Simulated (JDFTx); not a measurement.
# Band-structure run of Se

System: Se (P3₁21, 3 atoms in the cell).
Method: Kohn-Sham DFT of a periodic cell, BLYP, PseudoDojo-SR-PBE-0.5-standard, no spin polarisation (JDFTx 1.7.0 (patched build)).

The structure derives from an entry of the Crystallography Open Database.

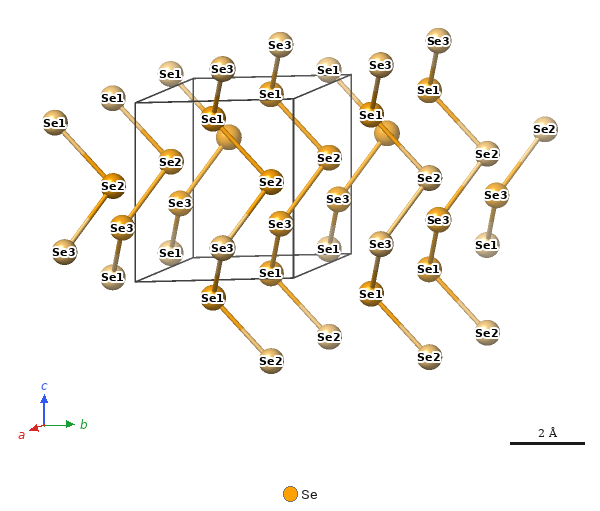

The structure as given in the input (ball-and-stick view of the cell of the calculation, repeated 2 × 2 × 1, seen slightly off an axis; neighbours outside the cell are drawn fainter; atoms are numbered from 1 in the order of the input).

Input:
```
include Se.lattice
coords-type Lattice
include Se.ionpos

ion-species pseudo/Se.upf
elec-cutoff 43 344
elec-ex-corr gga-x-b88 gga-c-lyp
elec-smearing Fermi 0.0018374661
elec-n-bands 32
electronic-minimize nIterations 30 energyDiffThreshold 1e-06
davidson-band-ratio 1.3
forces-output-coords Cartesian
include path.kpoints
symmetries none
fix-electron-density run.$VAR

dump-name bands.$VAR
dump End Ecomponents EigStats BandEigs Kpoints Forces
```

File Se.lattice:
```
lattice \
    8.2509222053    -4.1254611027     0.0000000000 \
    0.0000000000     7.1455082345     0.0000000000 \
    0.0000000000     0.0000000000     9.3609473309
```

File Se.ionpos:
```
ion Se     0.7746000000     0.7746000000     0.0000000000 1
ion Se     0.0000000000     0.2254000000     0.6666666667 1
ion Se     0.2254000000     0.0000000000     0.3333333333 1
```

File path.kpoints:
```
kpoint +0.0000000000 +0.0000000000 +0.0000000000 0.020000000000
kpoint +0.1000000000 +0.0000000000 +0.0000000000 0.020000000000
kpoint +0.2000000000 +0.0000000000 +0.0000000000 0.020000000000
kpoint +0.3000000000 +0.0000000000 +0.0000000000 0.020000000000
kpoint +0.4000000000 +0.0000000000 +0.0000000000 0.020000000000
kpoint +0.5000000000 +0.0000000000 +0.0000000000 0.020000000000
kpoint +0.4444444444 +0.1111111111 +0.0000000000 0.020000000000
kpoint +0.3888888889 +0.2222222222 +0.0000000000 0.020000000000
kpoint +0.3333333333 +0.3333333333 +0.0000000000 0.020000000000
kpoint +0.2857142857 +0.2857142857 +0.0000000000 0.020000000000
kpoint +0.2380952381 +0.2380952381 +0.0000000000 0.020000000000
kpoint +0.1904761905 +0.1904761905 +0.0000000000 0.020000000000
kpoint +0.1428571429 +0.1428571429 +0.0000000000 0.020000000000
kpoint +0.0952380952 +0.0952380952 +0.0000000000 0.020000000000
kpoint +0.0476190476 +0.0476190476 +0.0000000000 0.020000000000
kpoint +0.0000000000 +0.0000000000 +0.0000000000 0.020000000000
kpoint +0.0000000000 +0.0000000000 +0.1250000000 0.020000000000
kpoint +0.0000000000 +0.0000000000 +0.2500000000 0.020000000000
kpoint +0.0000000000 +0.0000000000 +0.3750000000 0.020000000000
kpoint +0.0000000000 +0.0000000000 +0.5000000000 0.020000000000
kpoint +0.0833333333 +0.0000000000 +0.5000000000 0.020000000000
kpoint +0.1666666667 +0.0000000000 +0.5000000000 0.020000000000
kpoint +0.2500000000 +0.0000000000 +0.5000000000 0.020000000000
kpoint +0.3333333333 +0.0000000000 +0.5000000000 0.020000000000
kpoint +0.4166666667 +0.0000000000 +0.5000000000 0.020000000000
kpoint +0.5000000000 +0.0000000000 +0.5000000000 0.020000000000
kpoint +0.4444444444 +0.1111111111 +0.5000000000 0.020000000000
kpoint +0.3888888889 +0.2222222222 +0.5000000000 0.020000000000
kpoint +0.3333333333 +0.3333333333 +0.5000000000 0.020000000000
kpoint +0.2916666667 +0.2916666667 +0.5000000000 0.020000000000
kpoint +0.2500000000 +0.2500000000 +0.5000000000 0.020000000000
kpoint +0.2083333333 +0.2083333333 +0.5000000000 0.020000000000
kpoint +0.1666666667 +0.1666666667 +0.5000000000 0.020000000000
kpoint +0.1250000000 +0.1250000000 +0.5000000000 0.020000000000
kpoint +0.0833333333 +0.0833333333 +0.5000000000 0.020000000000
kpoint +0.0416666667 +0.0416666667 +0.5000000000 0.020000000000
kpoint +0.0000000000 +0.0000000000 +0.5000000000 0.020000000000
kpoint +0.5000000000 +0.0000000000 +0.5000000000 0.020000000000
kpoint +0.5000000000 +0.0000000000 +0.4166666667 0.020000000000
kpoint +0.5000000000 +0.0000000000 +0.3333333333 0.020000000000
kpoint +0.5000000000 +0.0000000000 +0.2500000000 0.020000000000
kpoint +0.5000000000 +0.0000000000 +0.1666666667 0.020000000000
kpoint +0.5000000000 +0.0000000000 +0.0833333333 0.020000000000
kpoint +0.5000000000 +0.0000000000 +0.0000000000 0.020000000000
kpoint +0.3333333333 +0.3333333333 +0.0000000000 0.020000000000
kpoint +0.3333333333 +0.3333333333 +0.1000000000 0.020000000000
kpoint +0.3333333333 +0.3333333333 +0.2000000000 0.020000000000
kpoint +0.3333333333 +0.3333333333 +0.3000000000 0.020000000000
kpoint +0.3333333333 +0.3333333333 +0.4000000000 0.020000000000
kpoint +0.3333333333 +0.3333333333 +0.5000000000 0.020000000000
```

Run on 1 thread of Arm Neoverse V2, 24 GiB of memory available, shared host.

Command:
```bash
jdftx -c 1 -i bands.in -o bands.out
```

The program's output:
```
*************** JDFTx 1.7.0 (patched build) ***************

Input parsed successfully to the following command list (including defaults):

basis kpoint-dependent
coords-type Lattice
core-overlap-check vector
coulomb-interaction Periodic
davidson-band-ratio 1.3
dump End Forces BandEigs EigStats Ecomponents Kpoints
dump-name bands.$VAR
elec-cutoff 43 344
elec-eigen-algo Davidson
elec-ex-corr gga-x-b88 gga-c-lyp
elec-n-bands 32 1
elec-smearing Fermi 0.00183747
electronic-minimize  \
	dirUpdateScheme      FletcherReeves \
	linminMethod         DirUpdateRecommended \
	nIterations          30 \
	history              15 \
	knormThreshold       0 \
	maxThreshold         no \
	energyDiffThreshold  1e-06 \
	nEnergyDiff          2 \
	convergeAll          no \
	alphaTstart          1 \
	alphaTmin            1e-10 \
	updateTestStepSize   yes \
	alphaTreduceFactor   0.1 \
	alphaTincreaseFactor 3 \
	nAlphaAdjustMax      3 \
	wolfeEnergy          0.0001 \
	wolfeGradient        0.9 \
	abortOnFailedStep    no \
	fdTest               no
exchange-regularization WignerSeitzTruncated
fix-electron-density run.$VAR
fluid None
fluid-ex-corr lda-TF lda-PZ
fluid-gummel-loop 10 1.000000e-05
fluid-minimize  \
	dirUpdateScheme      PolakRibiere \
	linminMethod         DirUpdateRecommended \
	nIterations          100 \
	history              15 \
	knormThreshold       0 \
	maxThreshold         no \
	energyDiffThreshold  0 \
	nEnergyDiff          2 \
	convergeAll          no \
	alphaTstart          1 \
	alphaTmin            1e-10 \
	updateTestStepSize   yes \
	alphaTreduceFactor   0.1 \
	alphaTincreaseFactor 3 \
	nAlphaAdjustMax      3 \
	wolfeEnergy          0.0001 \
	wolfeGradient        0.9 \
	abortOnFailedStep    no \
	fdTest               no
fluid-solvent H2O 55.338 ScalarEOS \
	epsBulk 78.4 \
	pMol 0.92466 \
	epsInf 1.77 \
	Pvap 1.06736e-10 \
	sigmaBulk 4.62e-05 \
	Rvdw 2.61727 \
	Res 1.42 \
	tauNuc 343133 \
	poleEl 15 7 1
forces-output-coords Cartesian
ion Se   0.774600000000000   0.774600000000000   0.000000000000000 1
ion Se   0.000000000000000   0.225400000000000   0.666666666700000 1
ion Se   0.225400000000000   0.000000000000000   0.333333333300000 1
ion-species pseudo/Se.upf
ion-width 0
ionic-minimize  \
	dirUpdateScheme      L-BFGS \
	linminMethod         DirUpdateRecommended \
	nIterations          0 \
	history              15 \
	knormThreshold       0.0001 \
	maxThreshold         no \
	energyDiffThreshold  1e-06 \
	nEnergyDiff          2 \
	convergeAll          no \
	alphaTstart          1 \
	alphaTmin            1e-10 \
	updateTestStepSize   yes \
	alphaTreduceFactor   0.1 \
	alphaTincreaseFactor 3 \
	nAlphaAdjustMax      3 \
	wolfeEnergy          0.0001 \
	wolfeGradient        0.9 \
	abortOnFailedStep    no \
	fdTest               no
kpoint   0.000000000000   0.000000000000   0.000000000000  0.02000000000000
kpoint   0.100000000000   0.000000000000   0.000000000000  0.02000000000000
kpoint   0.200000000000   0.000000000000   0.000000000000  0.02000000000000
kpoint   0.300000000000   0.000000000000   0.000000000000  0.02000000000000
kpoint   0.400000000000   0.000000000000   0.000000000000  0.02000000000000
kpoint   0.500000000000   0.000000000000   0.000000000000  0.02000000000000
kpoint   0.444444444400   0.111111111100   0.000000000000  0.02000000000000
kpoint   0.388888888900   0.222222222200   0.000000000000  0.02000000000000
kpoint   0.333333333300   0.333333333300   0.000000000000  0.02000000000000
kpoint   0.285714285700   0.285714285700   0.000000000000  0.02000000000000
kpoint   0.238095238100   0.238095238100   0.000000000000  0.02000000000000
kpoint   0.190476190500   0.190476190500   0.000000000000  0.02000000000000
kpoint   0.142857142900   0.142857142900   0.000000000000  0.02000000000000
kpoint   0.095238095200   0.095238095200   0.000000000000  0.02000000000000
kpoint   0.047619047600   0.047619047600   0.000000000000  0.02000000000000
kpoint   0.000000000000   0.000000000000   0.000000000000  0.02000000000000
kpoint   0.000000000000   0.000000000000   0.125000000000  0.02000000000000
kpoint   0.000000000000   0.000000000000   0.250000000000  0.02000000000000
kpoint   0.000000000000   0.000000000000   0.375000000000  0.02000000000000
kpoint   0.000000000000   0.000000000000   0.500000000000  0.02000000000000
kpoint   0.083333333300   0.000000000000   0.500000000000  0.02000000000000
kpoint   0.166666666700   0.000000000000   0.500000000000  0.02000000000000
kpoint   0.250000000000   0.000000000000   0.500000000000  0.02000000000000
kpoint   0.333333333300   0.000000000000   0.500000000000  0.02000000000000
kpoint   0.416666666700   0.000000000000   0.500000000000  0.02000000000000
kpoint   0.500000000000   0.000000000000   0.500000000000  0.02000000000000
kpoint   0.444444444400   0.111111111100   0.500000000000  0.02000000000000
kpoint   0.388888888900   0.222222222200   0.500000000000  0.02000000000000
kpoint   0.333333333300   0.333333333300   0.500000000000  0.02000000000000
kpoint   0.291666666700   0.291666666700   0.500000000000  0.02000000000000
kpoint   0.250000000000   0.250000000000   0.500000000000  0.02000000000000
kpoint   0.208333333300   0.208333333300   0.500000000000  0.02000000000000
kpoint   0.166666666700   0.166666666700   0.500000000000  0.02000000000000
kpoint   0.125000000000   0.125000000000   0.500000000000  0.02000000000000
kpoint   0.083333333300   0.083333333300   0.500000000000  0.02000000000000
kpoint   0.041666666700   0.041666666700   0.500000000000  0.02000000000000
kpoint   0.000000000000   0.000000000000   0.500000000000  0.02000000000000
kpoint   0.500000000000   0.000000000000   0.500000000000  0.02000000000000
kpoint   0.500000000000   0.000000000000   0.416666666700  0.02000000000000
kpoint   0.500000000000   0.000000000000   0.333333333300  0.02000000000000
kpoint   0.500000000000   0.000000000000   0.250000000000  0.02000000000000
kpoint   0.500000000000   0.000000000000   0.166666666700  0.02000000000000
kpoint   0.500000000000   0.000000000000   0.083333333300  0.02000000000000
kpoint   0.500000000000   0.000000000000   0.000000000000  0.02000000000000
kpoint   0.333333333300   0.333333333300   0.000000000000  0.02000000000000
kpoint   0.333333333300   0.333333333300   0.100000000000  0.02000000000000
kpoint   0.333333333300   0.333333333300   0.200000000000  0.02000000000000
kpoint   0.333333333300   0.333333333300   0.300000000000  0.02000000000000
kpoint   0.333333333300   0.333333333300   0.400000000000  0.02000000000000
kpoint   0.333333333300   0.333333333300   0.500000000000  0.02000000000000
kpoint-folding 1 1 1
latt-move-scale 1 1 1
latt-scale 1 1 1
lattice  \
	   8.250922205300000   -4.125461102700000    0.000000000000000  \
	   0.000000000000000    7.145508234500000    0.000000000000000  \
	   0.000000000000000    0.000000000000000    9.360947330900000
lattice-minimize  \
	dirUpdateScheme      L-BFGS \
	linminMethod         DirUpdateRecommended \
	nIterations          0 \
	history              15 \
	knormThreshold       0 \
	maxThreshold         no \
	energyDiffThreshold  1e-06 \
	nEnergyDiff          2 \
	convergeAll          no \
	alphaTstart          1 \
	alphaTmin            1e-10 \
	updateTestStepSize   yes \
	alphaTreduceFactor   0.1 \
	alphaTincreaseFactor 3 \
	nAlphaAdjustMax      3 \
	wolfeEnergy          0.0001 \
	wolfeGradient        0.9 \
	abortOnFailedStep    no \
	fdTest               no
lcao-params -1 1e-06 0.00183747
pcm-variant GLSSA13
perturb-minimize  \
	nIterations            0 \
	algorithm              MINRES \
	residualTol            0.0001 \
	residualDiffThreshold  0.0001 \
	CGBypass               no \
	recomputeResidual      no
spintype no-spin
subspace-rotation-factor 1 yes
symmetries none
symmetry-threshold 0.0001

Applied RMS atom displacement 0 bohrs to make symmetries exact.

---------- Initializing the Grid ----------
R =
[      8.25092     -4.12546            0  ]
[            0      7.14551            0  ]
[            0            0      9.36095  ]
unit cell volume = 551.894
G =
[   0.761513    0.43966         -0  ]
[          0    0.87932          0  ]
[          0         -0   0.671213  ]
Minimum fftbox size, Smin = [  72  72  80  ]
Chosen fftbox size, S = [  72  72  80  ]

---------- Initializing tighter grid for wavefunction operations ----------
R =
[      8.25092     -4.12546            0  ]
[            0      7.14551            0  ]
[            0            0      9.36095  ]
unit cell volume = 551.894
G =
[   0.761513    0.43966         -0  ]
[          0    0.87932          0  ]
[          0         -0   0.671213  ]
Minimum fftbox size, Smin = [  52  52  56  ]
Chosen fftbox size, S = [  54  54  56  ]

---------- Exchange Correlation functional ----------
Initialized LibXC exchange functional 'Becke 88'
Initialized LibXC correlation functional 'Lee, Yang & Parr'

---------- Setting up pseudopotentials ----------
Width of ionic core gaussian charges (only for fluid interactions / plotting) set to 0

Reading pseudopotential file 'pseudo/Se.upf':
  'Se' pseudopotential, 'PBE' functional
  Generated using ONCVPSP code by D. R. Hamann
  16 valence electrons, 3 orbitals, 6 projectors, 1001 radial grid points, with lMax = 2
    3D    l: 2   occupation: 10.0   eigenvalue: -1.952304
    4S    l: 0   occupation:  2.0   eigenvalue: -0.635300
    4P    l: 1   occupation:  4.0   eigenvalue: -0.239292
  Core radius for overlap checks: 1.83 bohrs.

Initialized 1 species with 3 total atoms.

Folded 50 k-points by 1x1x1 to 50 k-points.

---------- Setting up k-points, bands, fillings ----------
No reducable k-points.
Computing the number of bands and number of electrons
Calculating initial fillings.
nElectrons:  48.000000   nBands: 32   nStates: 50

----- Setting up reduced wavefunction bases (one per k-point) -----
average nbasis = 7431.000 , ideal nbasis = 7432.794

---------- Setting up ewald sum ----------
Optimum gaussian width for ewald sums = 2.724844 bohr.
Real space sum over 1089 unit cells with max indices [  5  5  4  ]
Reciprocal space sum over 2535 terms with max indices [  6  6  7  ]

---------- Allocating electronic variables ----------
Reading n from file 'run.n' ... done
Initializing wave functions:  linear combination of atomic orbitals
Note: number of bands (32) exceeds available atomic orbitals (27)

----------- Band structure minimization -------------
Minimization will be done independently for each quantum number.

---- Minimization of quantum number:     0  [ +0.0000000 +0.0000000 +0.0000000 ]  0.040000000 ----
BandDavidson: Iter:   0  Eband: -0.649079448628024
BandDavidson: Iter:   1  Eband: -0.700427678116557  dEband: -5.134823e-02
BandDavidson: Iter:   2  Eband: -0.709174397229596  dEband: -8.746719e-03
BandDavidson: Iter:   3  Eband: -0.710188286878481  dEband: -1.013890e-03
[... 819 lines of inner loops ...]
BandDavidson: Iter:  12  Eband: -0.702638512341622  dEband: -1.600796e-06
BandDavidson: Iter:  13  Eband: -0.702639335155702  dEband: -8.228141e-07
BandDavidson: Converged (dEband<1.000000e-06)
	FillingsUpdate:  mu: +0.301626074  nElectrons: 48.000000

Dumping 'bands.eigStats' ...
	eMin: -1.484132 at state 19 ( [ +0.000000 +0.000000 +0.500000 ] spin 0 )
	HOMO: +0.282528 at state 37 ( [ +0.500000 +0.000000 +0.500000 ] spin 0 )
	mu  : +0.301626
	LUMO: +0.319937 at state 49 ( [ +0.333333 +0.333333 +0.500000 ] spin 0 )
	eMax: +0.689022 at state 37 ( [ +0.500000 +0.000000 +0.500000 ] spin 0 )
	HOMO-LUMO gap: +0.037409
	Optical gap  : +0.045769 at state 49 ( [ +0.333333 +0.333333 +0.500000 ] spin 0 )
Done!
```

Results in brief:

| quantity | value |
| --- | --- |
| outcome | converged |
| space group (tolerance 0.01 Å) | P3₁21 (152) |
| electrons treated | 48 |
| gap on the band path | 1.02 eV |
| wall time | 2 min |
| peak memory | 0.28 GiB |

Remarks:

Points of doubt noted for this run: coarse mesh.
